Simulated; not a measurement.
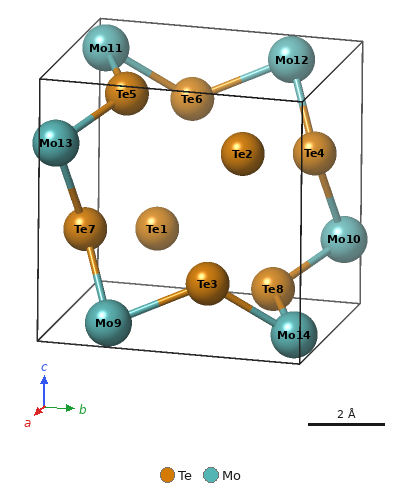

Figure 1. The starting structure (ball-and-stick view of the cell of the calculation, seen slightly off an axis; atoms are numbered from 1 in the order of the input). An atom can appear more than once, as a periodic image.

Run report: Mo3Te4, geometry relaxation (part 1 of 2)

System: Mo3Te4 (R-3, 14 atoms in the cell).
Method: DFT PBEsol, scalar-relativistic, plane waves, PAW, no spin polarisation.

The structure derives from an entry of the Crystallography Open Database. It belongs to a series of runs on one base structure; here: the database's cell, atoms relaxed. Figures and captions count atoms from 1; the log counts them from 0 in places.

**The program's output**
```
Warning: output.stress: scf.convergence.dr2_threshold = 1e-7 eV (the SCF's general default) is looser than the 1.4e-9 eV advised for a printed stress (1e-10 eV for each atom of the cell: 14). What an SCF threshold leaves in a stress goes as its square root, and in the free energy as the threshold itself, and one threshold admits the most on a small cell: of the crystals measured, under no hybrid functional and no lock of the moments, on runs that ended without the residual-converged pass, on stresses that held no estimate of that error, the worst erred by over 100 MPa in a component at 1e-7 eV an atom and by under 5 at 1e-10. Every solve of this run answers to scf.convergence.dr2_threshold, and the tensor of one is reported: a single SCF on the reported geometry and on this run's grids (its basis.xc_grid and basis.ecutrho_ratio typed), with scf.convergence.dr2_threshold at 1.4e-9 eV or tighter, prints it and tightens no other solve. Else set scf.convergence.dr2_threshold to 1.4e-9 eV or tighter. The threshold is an SCF's pass mark: one that does not reach it within its budget of iterations ends unconverged, or closes short of it on a stop that the run arms, and scf.convergence.dr2_threshold's page says what that costs each kind of run
Engine: dft, x86_64-unknown-linux-gnu
Pseudopotentials: kind: paw
Pseudopotential: Te, paw, valence charge 16, recommended cutoff 420 eV (normal), Te.paw
Pseudopotential: Mo, paw, valence charge 14, recommended cutoff 420 eV (normal), Mo.paw
Functional definition: PBEsol
  exchange = pbesol_x
  correlation = pbesol_c
Crystal: 14 atoms, lattice volume = 349.172 Å³
Basis set: ecut = 420 eV, 6763 PW (Γ), exchange–correlation on 96×96×96 points (8 copies of the dense FFT grid, shifted against one another)
Bands: 128, of which v1, the nominal top of the filled ones, is band 106 counted from 1 (105 counted from 0)
Symmetry: 6 space group operations
Space group: R-3 (ITA 148), of the structure as read, at distance tolerance 7.0e-5 Å
k-points: 40 of 216
Non-local potential: Te, projectors of the file, l = 0: 2, l = 1: 2, l = 2: 2, l = 3: 2
Non-local potential: Mo, projectors of the file, l = 0: 3, l = 1: 2, l = 2: 2, l = 3: 1
PAW form: soft (Blöchl's): semilocal exchange-correlation on the pseudo side does not see the compensation charge
PAW frozen core: Te, regenerated for the run's functional, and the local potential with it (the file was generated under x = pbe(κ = 0.804, μ = 0.2195149727645171), c = pbe(β = 0.06672455060314922))
PAW frozen core: Mo, regenerated for the run's functional, and the local potential with it (the file was generated under x = pbe(κ = 0.804, μ = 0.2195149727645171), c = pbe(β = 0.06672455060314922))
PAW one-centre angular grid: Te, 590 points (default); XC on 64 Gauss nodes
PAW one-centre angular grid: Mo, 590 points (default); XC on 64 Gauss nodes
Initial density: superposition of atomic densities (neutral atoms: chi_scale 0, normalization atom), corrected by the library's trained network
Initial wavefunctions: pseudopotential atomic-orbital guess
Functional: x = pbesol(κ = 0.804, μ = 0.12345679012345678), c = pbesol(β = 0.046)
SCF iter   1: F=—  HF=-84600.484764 eV  |F-HF|=—  |Δ(HF+E_count)|=         —  Δρ=5.32e-3  dr2=6.37e-2  ethr=1.77e-3  ⟨swp⟩=6.0  Hψ=18592  notcnv=0
preconditioner: auto → LDOS  [metal: Δε(μ)=0.028 eV  Ē_g=6.802 eV  σ=0.100 eV  W_gap=0.16  n_scr=86 (ndim 8)  ℏωp=18.2 eV  f_vac=0.047  D(μ)=7.76/eV (n_scr^D=44)  β→1.0]
SCF iter   2: F=—  HF=-84600.494389 eV  |F-HF|=—  |Δ(HF+E_count)|=   9.62e-3  Δρ=2.35e-3  dr2=3.49e-2  ethr=3.00e-5  ⟨swp⟩=2.5  Hψ=10138  notcnv=0  defer=271
SCF iter   3: F=—  HF=-84600.484048 eV  |F-HF|=—  |Δ(HF+E_count)|=   1.03e-2  Δρ=8.18e-4  dr2=6.31e-3  ethr=1.65e-5  ⟨swp⟩=2.0  Hψ=8591  notcnv=0  defer=271
SCF iter   4: F=—  HF=-84600.482780 eV  |F-HF|=—  |Δ(HF+E_count)|=   1.27e-3  Δρ=1.99e-4  dr2=1.89e-4  ethr=2.97e-6  ⟨swp⟩=2.0  Hψ=6700  notcnv=0  defer=271
SCF iter   5: F=—  HF=-84600.483105 eV  |F-HF|=—  |Δ(HF+E_count)|=   3.26e-4  Δρ=4.45e-5  dr2=9.97e-6  ethr=8.93e-8  ⟨swp⟩=2.0  Hψ=8606  notcnv=0  defer=260
SCF iter   6: F=-84600.483104 eV  HF=-84600.483104 eV  |F-HF|=3.53e-7  |Δ(HF+E_count)|=   8.67e-7  Δρ=1.52e-5  dr2=8.10e-7  ethr=1.18e-9  ⟨swp⟩=15.9  Hψ=45736  notcnv=0
SCF 1 converged in 6 iterations: F = -84600.483104 eV  dr2 = 8.10e-7
  greatest PAW one-centre occupation: 0.999 electrons in one spin orbital (limit 2), on the Mo atom at site 13 (counted from 0), in its partial waves of l = 0
relax step   1: F+E_penalty+E_count = -84600.48310399 eV  Δ(F+E_penalty+E_count) = +0.000e0 eV  max|allowed force component| = 3.032e-1 eV/Å  Δτ_max = 0.0000 Å  (6 SCF iters, dr2 threshold 2.50e-6 eV, accepted)
Initial density: handed on by an earlier stage of this run
Initial wavefunctions: those handed on with the density
iter 1 solved again at ethr=7.58e-5 eV; its pass at ethr=3.10e-3 eV (dr2=1.61e-1 eV) is discarded
SCF iter   1: F=—  HF=-84600.477283 eV  |F-HF|=—  |Δ(HF+E_count)|=         —  Δρ=5.00e-3  dr2=1.64e-1  ethr=7.58e-5  ⟨swp⟩=1.0  Hψ=14480  notcnv=0  defer=557
preconditioner: auto → LDOS  [metal: Δε(μ)=0.002 eV  Ē_g=6.881 eV  σ=0.100 eV  W_gap=0.01  n_scr=86 (ndim 8)  ℏωp=18.2 eV  f_vac=0.053  D(μ)=6.36/eV (n_scr^D=32)  β→1.0]
SCF iter   2: F=—  HF=-84600.467999 eV  |F-HF|=—  |Δ(HF+E_count)|=   9.28e-3  Δρ=2.59e-3  dr2=8.16e-2  ethr=7.58e-5  ⟨swp⟩=2.0  Hψ=6240  notcnv=0  defer=557
SCF iter   3: F=—  HF=-84600.457097 eV  |F-HF|=—  |Δ(HF+E_count)|=   1.09e-2  Δρ=7.04e-4  dr2=5.84e-3  ethr=3.85e-5  ⟨swp⟩=2.0  Hψ=6076  notcnv=0  defer=557
SCF iter   4: F=—  HF=-84600.455980 eV  |F-HF|=—  |Δ(HF+E_count)|=   1.12e-3  Δρ=1.88e-4  dr2=1.63e-4  ethr=2.75e-6  ⟨swp⟩=2.0  Hψ=6699  notcnv=0  defer=557
SCF iter   5: F=—  HF=-84600.456454 eV  |F-HF|=—  |Δ(HF+E_count)|=   4.73e-4  Δρ=3.70e-5  dr2=2.96e-6  ethr=7.69e-8  ⟨swp⟩=2.0  Hψ=7513  notcnv=0  defer=557
SCF iter   6: F=-84600.456454 eV  HF=-84600.456454 eV  |F-HF|=1.18e-7  |Δ(HF+E_count)|=   5.59e-7  Δρ=1.05e-5  dr2=3.05e-7  ethr=1.40e-9  ⟨swp⟩=16.1  Hψ=40933  notcnv=0
SCF 2 converged in 6 iterations: F = -84600.456454 eV  dr2 = 3.05e-7
relax step   2: F+E_penalty+E_count = -84600.45645424 eV  Δ(F+E_penalty+E_count) = +2.665e-2 eV  max|allowed force component| = 3.753e-1 eV/Å  Δτ_max = 0.0425 Å  (6 SCF iters, dr2 threshold 5.74e-6 eV, rejected (line search))
SCF iter   1: F=—  HF=-84600.514631 eV  |F-HF|=—  |Δ(HF+E_count)|=         —  Δρ=2.84e-3  dr2=5.78e-2  ethr=2.98e-4  ⟨swp⟩=3.5  Hψ=8500  notcnv=0  defer=551
preconditioner: auto → LDOS  [metal: Δε(μ)=0.008 eV  Ē_g=6.847 eV  σ=0.100 eV  W_gap=0.05  n_scr=86 (ndim 8)  ℏωp=18.2 eV  f_vac=0.047  D(μ)=7.05/eV (n_scr^D=32)  β→1.0]
SCF iter   2: F=—  HF=-84600.510274 eV  |F-HF|=—  |Δ(HF+E_count)|=   4.36e-3  Δρ=1.34e-3  dr2=1.83e-2  ethr=2.73e-5  ⟨swp⟩=2.0  Hψ=6937  notcnv=0  defer=547
SCF iter   3: F=—  HF=-84600.507906 eV  |F-HF|=—  |Δ(HF+E_count)|=   2.37e-3  Δρ=3.49e-4  dr2=1.44e-3  ethr=8.64e-6  ⟨swp⟩=2.0  Hψ=5948  notcnv=0  defer=547
SCF iter   4: F=—  HF=-84600.507645 eV  |F-HF|=—  |Δ(HF+E_count)|=   2.61e-4  Δρ=1.02e-4  dr2=5.14e-5  ethr=6.77e-7  ⟨swp⟩=2.0  Hψ=6701  notcnv=0  defer=547
SCF iter   5: F=—  HF=-84600.508029 eV  |F-HF|=—  |Δ(HF+E_count)|=   3.84e-4  Δρ=2.02e-5  dr2=1.02e-6  ethr=2.42e-8  ⟨swp⟩=2.0  Hψ=7009  notcnv=0  defer=547
SCF iter   6: F=—  HF=-84600.508029 eV  |F-HF|=—  |Δ(HF+E_count)|=   1.32e-7  Δρ=6.28e-6  dr2=1.17e-7  ethr=4.72e-11  ⟨swp⟩=15.7  Hψ=36442  notcnv=0
SCF iter   7: F=-84600.508029 eV  HF=-84600.508029 eV  |F-HF|=3.58e-9  |Δ(HF+E_count)|=   2.63e-9  Δρ=1.57e-6  dr2=8.64e-9  ethr=4.72e-11  ⟨swp⟩=8.0  Hψ=29619  notcnv=0
SCF 3 converged in 7 iterations: F = -84600.508029 eV  dr2 = 8.64e-9
relax step   3: F+E_penalty+E_count = -84600.50802908 eV  Δ(F+E_penalty+E_count) = -2.493e-2 eV  max|allowed force component| = 1.658e-2 eV/Å  Δτ_max = 0.0206 Å  (7 SCF iters, accepted)
SCF iter   1: F=—  HF=-84600.507761 eV  |F-HF|=—  |Δ(HF+E_count)|=         —  Δρ=1.07e-4  dr2=2.63e-5  ethr=4.72e-7  ⟨swp⟩=2.0  Hψ=7739  notcnv=0
preconditioner: auto → LDOS  [metal: Δε(μ)=0.007 eV  Ē_g=6.830 eV  σ=0.100 eV  W_gap=0.04  n_scr=86 (ndim 8)  ℏωp=18.2 eV  f_vac=0.047  D(μ)=7.05/eV (n_scr^D=32)  β→1.0]
SCF iter   2: F=—  HF=-84600.508163 eV  |F-HF|=—  |Δ(HF+E_count)|=   4.02e-4  Δρ=4.09e-5  dr2=1.56e-5  ethr=1.24e-8  ⟨swp⟩=3.0  Hψ=11209  notcnv=0
SCF iter   3: F=—  HF=-84600.508159 eV  |F-HF|=—  |Δ(HF+E_count)|=   3.47e-6  Δρ=1.77e-5  dr2=2.75e-6  ethr=7.37e-9  ⟨swp⟩=2.8  Hψ=10124  notcnv=0
SCF iter   4: F=—  HF=-84600.508159 eV  |F-HF|=—  |Δ(HF+E_count)|=   6.91e-7  Δρ=4.10e-6  dr2=1.00e-7  ethr=4.72e-11  ⟨swp⟩=11.1  Hψ=35939  notcnv=0
SCF iter   5: F=-84600.508159 eV  HF=-84600.508159 eV  |F-HF|=3.20e-9  |Δ(HF+E_count)|=   2.62e-8  Δρ=8.03e-7  dr2=4.37e-9  ethr=4.72e-11  ⟨swp⟩=8.0  Hψ=27959  notcnv=0
SCF 4 converged in 5 iterations: F = -84600.508159 eV  dr2 = 4.37e-9
relax step   4: F+E_penalty+E_count = -84600.50815878 eV  Δ(F+E_penalty+E_count) = -1.297e-4 eV  max|allowed force component| = 4.629e-3 eV/Å  Δτ_max = 0.0013 Å  (5 SCF iters, accepted)
```

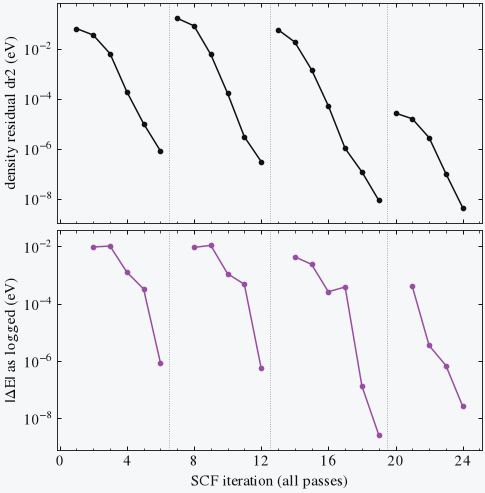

Figure 2. Convergence of the self-consistent field: density residual dr2 and size of the energy change against the SCF iteration. The dotted lines part the SCF passes of the relaxation: geometry steps, rejected trials and re-solves on a re-selected basis. The passes take 6, 6, 7 and 5 iterations.

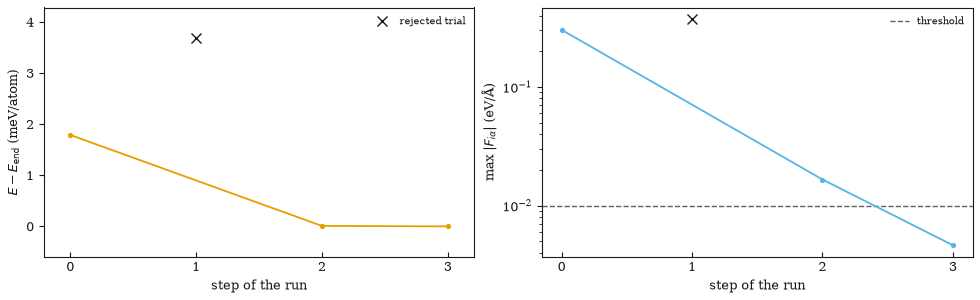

Figure 3. Progress of the relaxation, step by step (the first geometry is step 0 here and step 1 in the log).

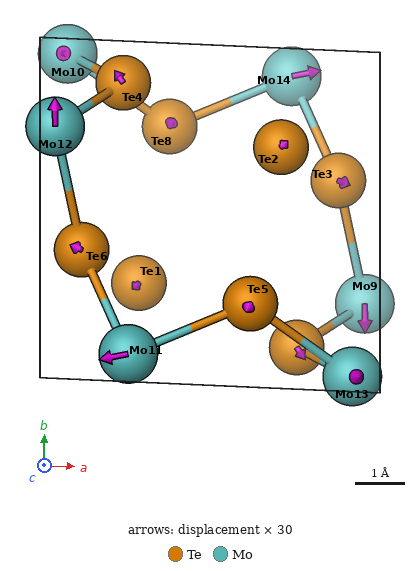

Figure 4. The starting structure with the displacements as pink arrows, magnified 30 times (ball-and-stick view of the cell of the calculation, along the c axis). The largest moves, 0.021 Å, are those of Mo9, Mo10, Mo11, Mo12, Mo13 and Mo14. By element the largest moves are Mo 0.021 Å, Te 0.011 Å. The cell doesn't change. Distances before and after: Mo10–Mo12 2.785 → 2.753 Å, Mo10–Mo11 2.699 → 2.672 Å, Te3–Mo9 2.818 → 2.831 Å, Te3–Mo12 2.781 → 2.776 Å. The space group stays R-3 (No. 148). Over 3 geometry steps the energy falls by 1.8 meV per atom. The largest force component goes from 0.3 to 0.0046 eV/Å. The line search rejected the trial step at point 1 (counted from 0) and went back. (Atoms are counted from 1 in the order of the input.)

```
SCF converged after 5 iterations
Free energy (F): -84600.508159 eV
Harris-Foulkes:  -84600.508159 eV  (|F-HF|=3.20e-9)
Internal energy: -84600.472909 eV  (E = F + TS)
E sigma→0 (E₀):  -84600.490534 eV
Entropy (-TS):   -0.035249 eV (-2.518 meV/atom)
Fermi energy:    12.050023 eV
--- Per-component energies (eV) ---
  E_band       = -2686.006403
  E_kinetic    = 4109.755004
  E_local      = -19639.157050  (includes V_loc(G=0)·N_el)
  E_nonlocal   = -1586.272763
  E_hartree    = 10281.115045
  E_xc         = -2086.040561
  E_vxc        = -2210.601736  (∫ρ·V_xc dr)
  E_paw        = -55547.024725  (= ΣΔE_a)
  E_vpaw       = -3921.954581  (= ΣTr[D̂ρ^β])
  E_aug_tail   = -0.001187  (compensation charges beyond the density's cutoff)
  E_ewald      = -20137.100989
  E_core_change = 4.254318  (= ΣΔE_core)
  E_smearing   = -0.035249  (= −TS)
  E_closure    = 0.000000  (closes the sum)
  Σ components = -84600.508159   (vs F -84600.508159, Δ=0.00e0)
--- Forces (eV/Å), atoms counted from 1 ---
  atom   1  Te     0.00000000    -0.00000000     0.00462863
  atom   2  Te    -0.00000000     0.00000000    -0.00462863
  atom   3  Te    -0.00188727    -0.00395061    -0.00118468
  atom   4  Te     0.00436496     0.00034088    -0.00118468
  atom   5  Te    -0.00247769     0.00360973    -0.00118468
  atom   6  Te     0.00188727     0.00395061     0.00118468
  atom   7  Te    -0.00436496    -0.00034088     0.00118468
  atom   8  Te     0.00247769    -0.00360973     0.00118468
  atom   9  Mo     0.00137954    -0.00446918    -0.00112298
  atom  10  Mo     0.00318066     0.00342931    -0.00112298
  atom  11  Mo    -0.00456019     0.00103988    -0.00112298
  atom  12  Mo    -0.00137954     0.00446918     0.00112298
  atom  13  Mo    -0.00318066    -0.00342931     0.00112298
  atom  14  Mo     0.00456019    -0.00103988     0.00112298
  max |Σ_I F_I| component: 3.90e-18 eV/Å
--- Stress (GPa, compression-positive) ---
       -0.496255       0.000000       0.000000
       -0.000000      -0.496255      -0.000000
        0.000000      -0.000000      -0.193107
  P = ⅓ Tr σ = -0.3952 GPa (-3.952 kbar)
--- Band table (eV; the first three rows and the last of 40) ---
  k-point 0: bands = ["-48.4818", "-48.3755", "-48.3453", "-48.3453", "-48.2943", "-48.2943", "-24.5351", "-24.5350", "-24.5350", "-24.5313", "-24.5296", "-24.5296", "-24.5232", "-24.5216", "-24.5208", "-24.5208", "-24.5201", "-24.5201", "-24.5175", "-24.5123", "-24.5123", "-24.5120", "-24.5106", "-24.5106", "-24.4779", "-24.4779", "-24.4770", "-24.4757", "-24.4757", "-24.4749", "-24.4704", "-24.4702", "-24.4681", "-24.4681", "-24.4675", "-24.4675", "-24.3834", "-24.3834", "-24.3832", "-24.3832", "-24.3678", "-24.3678", "-24.3672", "-24.3672", "-24.3633", "-24.3628", "-23.0363", "-22.8941", "-22.8375", "-22.8325", "-22.8325", "-22.8222", "-22.8222", "-22.4921", "-22.4921", "-22.4290", "-22.2688", "-22.2688", "-22.2642", "-22.2511", "-22.1747", "-22.1747", "-22.1743", "-22.1743", "-0.4659", "0.8996", "0.8996", "1.0813", "1.2110", "1.2371", "1.2371", "1.6172", "6.8371", "6.8371", "7.0494", "7.4880", "7.4880", "7.5752", "8.0145", "8.0761", "8.0761", "8.1303", "8.5034", "8.5034", "8.7888", "9.0687", "9.0687", "9.3442", "9.6190", "9.6190", "10.1492", "10.3481", "10.3481", "10.3944", "10.5944", "10.6202", "10.6202", "10.6784", "10.6784", "11.0686", "11.1361", "11.1361", "11.4206", "11.8450", "11.8450", "11.9987", "12.7019", "12.7019", "13.6634", "13.6634", "13.7387", "13.7387", "13.9274", "14.2259", "14.5760", "14.8108", "14.8108", "15.0303", "15.0303", "15.0634", "15.3866", "15.3866", "15.4508", "15.6839", "15.6839", "16.3999", "16.6425", "17.5267"]
  k-point 1: bands = ["-48.4817", "-48.3756", "-48.3455", "-48.3453", "-48.2943", "-48.2941", "-24.5365", "-24.5354", "-24.5344", "-24.5308", "-24.5296", "-24.5293", "-24.5235", "-24.5216", "-24.5211", "-24.5209", "-24.5201", "-24.5200", "-24.5172", "-24.5129", "-24.5121", "-24.5120", "-24.5105", "-24.5098", "-24.4780", "-24.4779", "-24.4769", "-24.4760", "-24.4756", "-24.4748", "-24.4704", "-24.4700", "-24.4685", "-24.4684", "-24.4673", "-24.4672", "-24.3835", "-24.3834", "-24.3832", "-24.3831", "-24.3678", "-24.3677", "-24.3672", "-24.3672", "-24.3633", "-24.3628", "-23.0358", "-22.8947", "-22.8379", "-22.8351", "-22.8319", "-22.8224", "-22.8199", "-22.4922", "-22.4916", "-22.4292", "-22.2692", "-22.2686", "-22.2647", "-22.2504", "-22.1789", "-22.1753", "-22.1738", "-22.1702", "-0.4019", "0.7686", "0.9270", "1.0539", "1.1593", "1.2582", "1.3156", "1.5977", "6.8214", "6.8791", "7.1739", "7.4016", "7.4651", "7.5798", "7.8516", "7.9903", "8.0690", "8.3166", "8.5859", "8.6175", "8.8828", "9.0660", "9.1133", "9.3547", "9.5441", "9.6577", "9.9707", "10.3315", "10.4017", "10.4709", "10.5242", "10.5547", "10.6430", "10.7140", "10.7750", "10.9632", "11.1729", "11.1897", "11.3706", "11.8262", "11.8542", "12.0047", "12.5412", "12.6533", "13.5773", "13.6883", "13.7441", "13.8548", "13.9923", "14.2663", "14.5590", "14.7149", "14.8570", "14.9185", "14.9679", "15.0127", "15.2500", "15.4081", "15.4481", "15.6743", "15.7558", "16.3433", "16.7460", "17.1600"]
```

The PBEsol relaxation behind this (14 atoms in its input) took 59 s on 4 threads of Intel Xeon 6975P-C (Granite Rapids), with a peak memory of 2.1 GiB. The command was `dft run input.yaml --threads 4 --pin off --max-ram 10240MiB --backend cpu --events-out ev --progress --plain --runs-dir out`. The host was shared with other jobs. The program was a development build.
